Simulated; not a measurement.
# Electron bands of ScHO₂

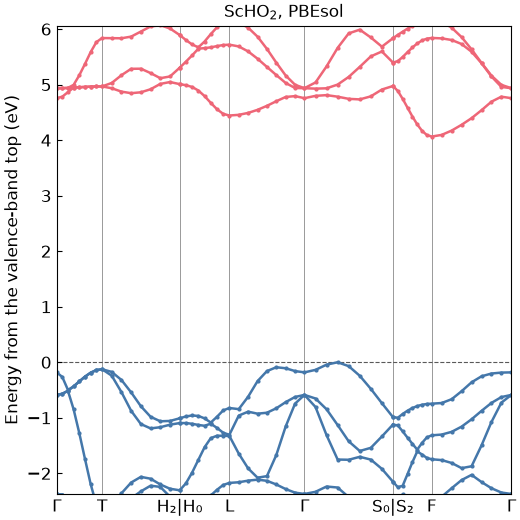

ScHO₂ (space group R3̄m, No. 166), a = 3.194 Å and c = 13.425 Å. The plot shows bands computed with PBEsol (a plane-wave cutoff of 1143 eV and 9 × 9 × 9 k-points). Dots are the computed points. Zero is the top of the valence band.

On the lines shown, the highest filled state is between Γ and S₀ (about 38 % of the way from Γ), the lowest empty one at F. The gap between them is 4.06 eV and indirect; the smallest vertical gap is 4.76 eV, between Γ and F (about 50 % of the way from Γ). Gaps from PBEsol tend to fall short of measured ones, often by a third or more. The run says nothing on whether this crystal structure is the stable one.

Measured cost of the runs behind these results (PBEsol, ScHO2, 4 atoms, k-mesh 9×9×9, cutoff 1142.9 eV), all on 4 threads of Arm Neoverse V1, shared host:

| run | dense mesh | wall time |
| --- | --- | --- |
| relaxation of atoms | – | 5.9 s |
| SCF, dense-mesh levels and bands, from a saved state | 12×12×12 | 8.1 s |
